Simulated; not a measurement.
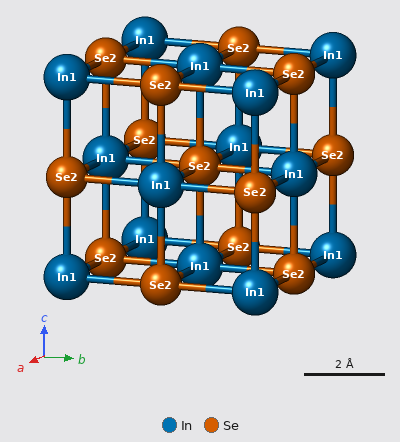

Fig. 1: The starting structure (ball-and-stick view of the cell 4 times as large as that of the calculation, set on its symmetry axes, seen slightly off an axis; atoms are numbered from 1 in the order of the input). An atom can appear more than once, as a periodic image.

**Geometry relaxation, with input and output: InSe (part 1 of 2)**

The run: geometry relaxation of InSe (Fm-3m, 2 atoms in the cell). Method and program: DFT r2SCAN, scalar-relativistic, plane waves, PAW, no spin polarisation.

The structure was made by swapping elements on the sites of another compound; it need not be a known phase. It belongs to a series of runs on one base structure; here: Y -> In on all its sites, cell and atoms relaxed. Figures and captions count atoms from 1; the log counts them from 0 in places.

**Input file**
```yaml
crystal:
  lattice:
    - [0.0, 2.5680375167, 2.5680375167]
    - [2.5680375167, 0.0, 2.5680375167]
    - [2.5680375167, 2.5680375167, 0.0]
  atoms:
    - { symbol: In, position: [0.0, 0.0, 0.0] }
    - { symbol: Se, position: [0.5, 0.5, 0.5] }
basis:
  ecutwfc: 500
kpoints:
  mp_grid: { grid: [6, 6, 6] }
hamiltonian:
  xc: r2scan
scf:
  occupations: { method: gaussian, width: 0.1 }
output:
  forces: true
  stress: true
  eigenvalues: true
relax:
  adjacent_minimum: "off"
  f_tol: 0.05
  max_steps: 60
  cell: { stress_tol: 0.5 }
```

Machine: 1 thread of Arm Neoverse V2, 24 GiB of memory available, shared host.

Command:
```bash
dft run input.yaml --threads 1 --pin off --max-ram 2560MiB --backend cpu --events-out ev --progress --plain --runs-dir out
```

**Log**
```
Engine: dft, aarch64-unknown-linux-gnu
Pseudopotentials: kind: paw
Pseudopotential: In, paw, valence charge 13, recommended cutoff 500 eV (meta_gga), In.paw
Pseudopotential: Se, paw, valence charge 16, recommended cutoff 500 eV (meta_gga), Se.paw
Functional definition: r2SCAN
  parameter k0 = 0.174
  parameter k1 = 0.065
  parameter a1 = 4.9479
  exchange = r2scan_x(k0 = k0, k1 = k1, a1 = a1)
  correlation = r2scan_c
Crystal: 2 atoms, lattice volume = 33.871 Å³
Basis set: ecut = 500 eV, 869 PW (Γ), exchange–correlation on 108×108×108 points (64 copies of the dense FFT grid, shifted against one another)
Bands: 19, of which v1, the nominal top of the filled ones, is band 15 counted from 1 (14 counted from 0)
Symmetry: 48 space group operations
Space group: Fm-3m (ITA 225), of the structure as read, at distance tolerance 3.2e-5 Å
k-points: 16 of 216
Non-local potential: In, projectors of the file, l = 0: 2, l = 1: 2, l = 2: 2, l = 3: 2
Non-local potential: Se, projectors of the file, l = 0: 2, l = 1: 2, l = 2: 3, l = 3: 1
PAW form: soft (Blöchl's): semilocal exchange-correlation on the pseudo side does not see the compensation charge
PAW frozen core: In, regenerated for the run's functional (the file was generated under x = pbe(κ = 0.804, μ = 0.2195149727645171), c = pbe(β = 0.06672455060314922))
PAW frozen core: Se, regenerated for the run's functional (the file was generated under x = pbe(κ = 0.804, μ = 0.2195149727645171), c = pbe(β = 0.06672455060314922))
PAW one-centre angular grid: In, 590 points (default); XC on 289 of its mesh's 2783 points in the sphere
PAW one-centre angular grid: Se, 590 points (default); XC on 160 Gauss nodes
Initial density: superposition of atomic densities (neutral atoms: chi_scale 0, normalization atom), corrected by the library's trained network
Initial wavefunctions: pseudopotential atomic-orbital guess
Functional: x = r2scan, c = r2scan; τ floored in thin density (d = 2e-4 eV/Å³)
SCF iter   1: F=—  HF=-11088.893992 eV  |F-HF|=—  |Δ(HF+E_count)|=         —  Δρ=7.00e-3  dr2=1.02e-2  dr2_τ=1.85e-2  ethr=1.77e-3  ⟨swp⟩=5.3  Hψ=1500  notcnv=0
preconditioner: auto → none  [insulator: Δε(μ)=0.241 eV  Ē_g=18.037 eV  σ=0.100 eV  W_gap=0.88  n_scr=14 (ndim 8)  ℏωp=27.8 eV  f_vac=0.000  D(μ)=0.78/eV (n_scr^D=0)  ε∞_Penn≈3.4]
SCF iter   2: F=—  HF=-11088.962021 eV  |F-HF|=—  |Δ(HF+E_count)|=   6.80e-2  Δρ=2.67e-3  dr2=2.03e-3  dr2_τ=5.00e-5  ethr=3.53e-5  ⟨swp⟩=2.0  Hψ=730  notcnv=0  defer=6
SCF iter   3: F=—  HF=-11088.962230 eV  |F-HF|=—  |Δ(HF+E_count)|=   2.09e-4  Δρ=1.01e-3  dr2=1.88e-4  dr2_τ=1.20e-5  ethr=7.00e-6  ⟨swp⟩=2.0  Hψ=369  notcnv=0  defer=6
SCF iter   4: F=—  HF=-11088.962272 eV  |F-HF|=—  |Δ(HF+E_count)|=   4.19e-5  Δρ=1.99e-4  dr2=7.58e-6  dr2_τ=6.51e-7  ethr=6.48e-7  ⟨swp⟩=2.2  Hψ=526  notcnv=0  defer=6
SCF iter   5: F=—  HF=-11088.962274 eV  |F-HF|=—  |Δ(HF+E_count)|=   2.56e-6  Δρ=6.49e-5  dr2=8.67e-7  dr2_τ=3.00e-8  ethr=2.61e-8  ⟨swp⟩=2.0  Hψ=530  notcnv=0  defer=6
SCF iter   6: F=-11088.962274 eV  HF=-11088.962274 eV  |F-HF|=1.33e-8  |Δ(HF+E_count)|=   1.14e-7  Δρ=8.15e-6  dr2=7.86e-9  dr2_τ=4.35e-10  ethr=3.45e-10  ⟨swp⟩=7.6  Hψ=1458  notcnv=0
SCF 1 converged in 6 iterations: F = -11088.962274 eV  dr2 = 7.86e-9
  greatest PAW one-centre occupation: 1.000 electrons in one spin orbital (limit 2), on the Se atom at site 1 (counted from 0), in its partial waves of l = 2
relax step   1: F+E_penalty+E_count = -11088.96227444 eV  Δ(F+E_penalty+E_count) = +0.000e0 eV  max|allowed force component| = 9.696e-31 eV/Å  Δτ_max = 0.0000 Å  P = +56.526 GPa  Ω = 33.871 Å³  (6 SCF iters, dr2 threshold 1.00e-7 eV, accepted)
Crystal: 2 atoms, lattice volume = 39.071 Å³
Basis set: ecut = 500 eV, 965 PW (Γ), exchange–correlation on 108×108×108 points (64 copies of the dense FFT grid, shifted against one another)
Initial density: handed on by an earlier stage of this run
Initial wavefunctions: those handed on with the density
iter 1 solved again at ethr=5.53e-5 eV; its pass at ethr=3.10e-3 eV (dr2=1.60e-2 eV) is discarded
SCF iter   1: F=—  HF=-11089.940118 eV  |F-HF|=—  |Δ(HF+E_count)|=         —  Δρ=5.96e-3  dr2=1.59e-2  dr2_τ=1.39e-1  ethr=5.53e-5  ⟨swp⟩=1.9  Hψ=2112  notcnv=0
preconditioner: auto → Kerker (q_TF=auto, 2.596 Å⁻¹)  [metal: Δε(μ)=0.085 eV  Ē_g=16.994 eV  σ=0.100 eV  W_gap=0.44  n_scr=14 (ndim 8)  ℏωp=25.9 eV  f_vac=0.008  D(μ)=2.36/eV (n_scr^D=26)]
SCF iter   2: F=—  HF=-11090.237588 eV  |F-HF|=—  |Δ(HF+E_count)|=   2.97e-1  Δρ=4.32e-3  dr2=7.03e-3  dr2_τ=2.50e-4  ethr=5.50e-5  ⟨swp⟩=2.3  Hψ=534  notcnv=0
SCF iter   3: F=—  HF=-11090.236338 eV  |F-HF|=—  |Δ(HF+E_count)|=   1.25e-3  Δρ=2.48e-3  dr2=2.52e-3  dr2_τ=3.62e-5  ethr=2.42e-5  ⟨swp⟩=1.7  Hψ=511  notcnv=0
SCF iter   4: F=—  HF=-11090.236396 eV  |F-HF|=—  |Δ(HF+E_count)|=   5.79e-5  Δρ=6.66e-4  dr2=1.90e-4  dr2_τ=3.45e-6  ethr=8.70e-6  ⟨swp⟩=2.2  Hψ=516  notcnv=0
SCF iter   5: F=—  HF=-11090.236384 eV  |F-HF|=—  |Δ(HF+E_count)|=   1.22e-5  Δρ=4.40e-4  dr2=5.28e-5  dr2_τ=1.65e-6  ethr=6.54e-7  ⟨swp⟩=2.0  Hψ=535  notcnv=0
SCF iter   6: F=—  HF=-11090.236386 eV  |F-HF|=—  |Δ(HF+E_count)|=   2.63e-6  Δρ=1.97e-4  dr2=1.40e-5  dr2_τ=2.13e-7  ethr=1.82e-7  ⟨swp⟩=2.2  Hψ=536  notcnv=0
SCF iter   7: F=—  HF=-11090.236385 eV  |F-HF|=—  |Δ(HF+E_count)|=   1.28e-6  Δρ=9.46e-5  dr2=4.53e-6  dr2_τ=7.02e-8  ethr=4.83e-8  ⟨swp⟩=1.0  Hψ=302  notcnv=0
SCF iter   8: F=—  HF=-11090.236384 eV  |F-HF|=—  |Δ(HF+E_count)|=   6.62e-7  Δρ=4.29e-5  dr2=8.90e-7  dr2_τ=1.70e-8  ethr=1.56e-8  ⟨swp⟩=1.8  Hψ=324  notcnv=0
SCF iter   9: F=-11090.236384 eV  HF=-11090.236384 eV  |F-HF|=7.90e-8  |Δ(HF+E_count)|=   1.59e-7  Δρ=1.75e-5  dr2=1.48e-7  dr2_τ=2.67e-9  ethr=6.90e-10  ⟨swp⟩=4.2  Hψ=1187  notcnv=0
the search or the solves at the SCF's close seem to have found levels that the self-consistency loop had missed (the run counts 1). By its estimate they hold under 1e-12 electrons; where the run keeps them, the occupations were computed again with them
SCF 2 converged in 9 iterations: F = -11090.236384 eV  dr2 = 1.48e-7
relax step   2: F+E_penalty+E_count = -11090.23638396 eV  Δ(F+E_penalty+E_count) = -1.274e0 eV  max|allowed force component| = 2.367e-30 eV/Å  Δτ_max = 0.0000 Å  P = +25.919 GPa  Ω = 39.071 Å³  energy of the carried Pulay correction = -7.310e-4 eV  (9 SCF iters, dr2 threshold 2.00e-7 eV, accepted)
Crystal: 2 atoms, lattice volume = 44.880 Å³
Basis set: ecut = 500 eV, 1139 PW (Γ), exchange–correlation on 108×108×108 points (64 copies of the dense FFT grid, shifted against one another)
iter 1 solved again at ethr=1.09e-4 eV; its pass at ethr=3.10e-3 eV (dr2=3.16e-2 eV) is discarded
SCF iter   1: F=—  HF=-11090.576253 eV  |F-HF|=—  |Δ(HF+E_count)|=         —  Δρ=6.57e-3  dr2=3.11e-2  dr2_τ=1.19e-1  ethr=1.09e-4  ⟨swp⟩=1.9  Hψ=2224  notcnv=0
preconditioner: auto → LDOS  [insulator: Δε(μ)=0.331 eV  Ē_g=16.256 eV  σ=0.100 eV  W_gap=0.51  n_scr=14 (ndim 8)  ℏωp=24.2 eV  f_vac=0.019  D(μ)=2.51/eV (n_scr^D=26)  ε∞_Penn≈3.2  β→1.0]
SCF iter   2: F=—  HF=-11090.844025 eV  |F-HF|=—  |Δ(HF+E_count)|=   2.68e-1  Δρ=2.18e-3  dr2=2.63e-3  dr2_τ=3.46e-4  ethr=1.07e-4  ⟨swp⟩=3.0  Hψ=583  notcnv=0
preconditioner: auto → none  [insulator: Δε(μ)=0.315 eV  Ē_g=16.309 eV  σ=0.100 eV  W_gap=0.50  n_scr=14 (ndim 8)  ℏωp=24.2 eV  f_vac=0.007  D(μ)=2.29/eV (n_scr^D=14)  ε∞_Penn≈3.2  β→0.5]
SCF iter   3: F=—  HF=-11090.843352 eV  |F-HF|=—  |Δ(HF+E_count)|=   6.73e-4  Δρ=1.04e-3  dr2=3.87e-4  dr2_τ=7.41e-6  ethr=9.06e-6  ⟨swp⟩=2.0  Hψ=594  notcnv=0
SCF iter   4: F=—  HF=-11090.843202 eV  |F-HF|=—  |Δ(HF+E_count)|=   1.50e-4  Δρ=2.07e-4  dr2=1.74e-5  dr2_τ=6.78e-7  ethr=1.33e-6  ⟨swp⟩=2.0  Hψ=535  notcnv=0
SCF iter   5: F=—  HF=-11090.843210 eV  |F-HF|=—  |Δ(HF+E_count)|=   8.56e-6  Δρ=5.42e-5  dr2=1.49e-6  dr2_τ=7.15e-8  ethr=6.01e-8  ⟨swp⟩=2.0  Hψ=454  notcnv=0
SCF iter   6: F=—  HF=-11090.843210 eV  |F-HF|=—  |Δ(HF+E_count)|=   2.00e-7  Δρ=2.33e-5  dr2=2.46e-7  dr2_τ=2.74e-9  ethr=6.90e-10  ⟨swp⟩=7.2  Hψ=1647  notcnv=0
SCF iter   7: F=-11090.843210 eV  HF=-11090.843210 eV  |F-HF|=7.75e-9  |Δ(HF+E_count)|=   2.06e-8  Δρ=7.62e-6  dr2=1.79e-8  dr2_τ=1.88e-10  ethr=6.90e-10  ⟨swp⟩=5.2  Hψ=1131  notcnv=0
SCF 3 converged in 7 iterations: F = -11090.843210 eV  dr2 = 1.79e-8
relax step   3: F+E_penalty+E_count = -11090.84321005 eV  Δ(F+E_penalty+E_count) = -6.068e-1 eV  max|allowed force component| = 2.794e-31 eV/Å  Δτ_max = 0.0000 Å  P = +8.982 GPa  Ω = 44.880 Å³  energy of the carried Pulay correction = -1.435e-3 eV  (7 SCF iters, dr2 threshold 2.00e-7 eV, accepted)
Crystal: 2 atoms, lattice volume = 49.913 Å³
Basis set: ecut = 500 eV, 1243 PW (Γ), exchange–correlation on 108×108×108 points (64 copies of the dense FFT grid, shifted against one another)
iter 1 solved again at ethr=9.60e-5 eV; its pass at ethr=3.10e-3 eV (dr2=2.78e-2 eV) is discarded
SCF iter   1: F=—  HF=-11090.826279 eV  |F-HF|=—  |Δ(HF+E_count)|=         —  Δρ=5.30e-3  dr2=2.76e-2  dr2_τ=6.38e-2  ethr=9.60e-5  ⟨swp⟩=1.4  Hψ=2334  notcnv=0
preconditioner: auto → LDOS  [insulator: Δε(μ)=0.128 eV  Ē_g=15.768 eV  σ=0.100 eV  W_gap=0.51  n_scr=14 (ndim 8)  ℏωp=22.9 eV  f_vac=0.022  D(μ)=1.75/eV (n_scr^D=14)  ε∞_Penn≈3.1  β→1.0]
SCF iter   2: F=—  HF=-11090.988309 eV  |F-HF|=—  |Δ(HF+E_count)|=   1.62e-1  Δρ=1.28e-3  dr2=1.09e-3  dr2_τ=2.76e-4  ethr=9.52e-5  ⟨swp⟩=3.2  Hψ=576  notcnv=0
SCF iter   3: F=—  HF=-11090.988166 eV  |F-HF|=—  |Δ(HF+E_count)|=   1.44e-4  Δρ=8.85e-4  dr2=3.04e-4  dr2_τ=3.65e-6  ethr=3.75e-6  ⟨swp⟩=2.0  Hψ=586  notcnv=0
SCF iter   4: F=—  HF=-11090.988129 eV  |F-HF|=—  |Δ(HF+E_count)|=   3.61e-5  Δρ=3.06e-4  dr2=4.87e-5  dr2_τ=7.20e-7  ethr=1.05e-6  ⟨swp⟩=2.0  Hψ=535  notcnv=0
SCF iter   5: F=—  HF=-11090.988117 eV  |F-HF|=—  |Δ(HF+E_count)|=   1.22e-5  Δρ=7.66e-5  dr2=4.09e-6  dr2_τ=3.00e-8  ethr=1.68e-7  ⟨swp⟩=2.0  Hψ=508  notcnv=0
SCF iter   6: F=-11090.988117 eV  HF=-11090.988117 eV  |F-HF|=7.80e-8  |Δ(HF+E_count)|=   2.79e-7  Δρ=1.79e-5  dr2=1.66e-7  dr2_τ=1.46e-9  ethr=6.90e-10  ⟨swp⟩=6.0  Hψ=1840  notcnv=0
SCF 4 converged in 6 iterations: F = -11090.988117 eV  dr2 = 1.66e-7
relax step   4: F+E_penalty+E_count = -11090.98811694 eV  Δ(F+E_penalty+E_count) = -1.449e-1 eV  max|allowed force component| = 6.574e-31 eV/Å  Δτ_max = 0.0000 Å  P = +1.015 GPa  Ω = 49.913 Å³  energy of the carried Pulay correction = -1.967e-3 eV  (6 SCF iters, dr2 threshold 2.00e-7 eV, accepted)
Crystal: 2 atoms, lattice volume = 50.823 Å³
iter 1 solved again at ethr=2.78e-6 eV; its pass at ethr=3.10e-3 eV (dr2=8.06e-4 eV) is discarded
SCF iter   1: F=—  HF=-11090.985430 eV  |F-HF|=—  |Δ(HF+E_count)|=         —  Δρ=8.36e-4  dr2=7.65e-4  dr2_τ=1.70e-3  ethr=2.78e-6  ⟨swp⟩=3.0  Hψ=2110  notcnv=0
preconditioner: auto → LDOS  [metal: Δε(μ)=0.085 eV  Ē_g=15.757 eV  σ=0.100 eV  W_gap=0.39  n_scr=14 (ndim 8)  ℏωp=22.7 eV  f_vac=0.019  D(μ)=1.71/eV (n_scr^D=14)  β→1.0]
SCF iter   2: F=—  HF=-11090.990762 eV  |F-HF|=—  |Δ(HF+E_count)|=   5.33e-3  Δρ=2.12e-4  dr2=3.09e-5  dr2_τ=7.90e-6  ethr=2.64e-6  ⟨swp⟩=2.0  Hψ=457  notcnv=0
SCF iter   3: F=—  HF=-11090.990765 eV  |F-HF|=—  |Δ(HF+E_count)|=   2.89e-6  Δρ=1.00e-4  dr2=6.96e-6  dr2_τ=6.88e-8  ethr=1.06e-7  ⟨swp⟩=2.0  Hψ=538  notcnv=0
SCF iter   4: F=—  HF=-11090.990765 eV  |F-HF|=—  |Δ(HF+E_count)|=   6.08e-7  Δρ=5.56e-5  dr2=1.21e-6  dr2_τ=1.39e-8  ethr=2.40e-8  ⟨swp⟩=2.0  Hψ=540  notcnv=0
SCF iter   5: F=—  HF=-11090.990764 eV  |F-HF|=—  |Δ(HF+E_count)|=   7.15e-7  Δρ=1.55e-5  dr2=2.09e-7  dr2_τ=2.34e-9  ethr=4.16e-9  ⟨swp⟩=2.0  Hψ=534  notcnv=0
SCF iter   6: F=-11090.990764 eV  HF=-11090.990764 eV  |F-HF|=4.62e-9  |Δ(HF+E_count)|=   4.30e-8  Δρ=3.54e-6  dr2=1.06e-8  dr2_τ=3.07e-11  ethr=6.90e-10  ⟨swp⟩=5.9  Hψ=1295  notcnv=0
SCF 5 converged in 6 iterations: F = -11090.990764 eV  dr2 = 1.06e-8
```

Time and hardware: the r2SCAN cell relaxation behind this (2 atoms in its input) took 15 s (wall time) on one thread of Arm Neoverse V2. The machine was shared, so the time is rough. The program was a development build.
